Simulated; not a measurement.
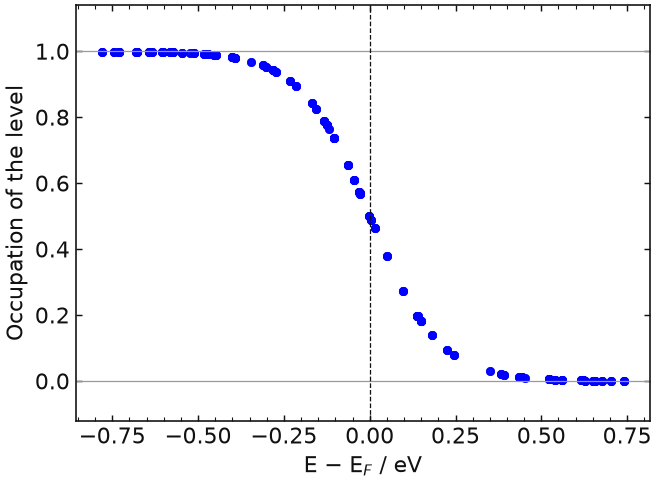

Occupations of the one-electron levels of the k mesh against their energy, from a run on Cr$_{3}$Ni, space group Pm-3m, 4 atoms in the cell, with the program.

**Name the smearing function and its width.**

Fermi-Dirac smearing with a width of 0.1 eV. The occupations stay between 0 and 1 and have long exponential tails; the slope at the Fermi level is 1/(4 × width).

Time and hardware: the run behind this (4 atoms in its input) needed 54 s (wall time) on one thread of Arm Neoverse V2. The host was shared with other jobs. The program was a development build.
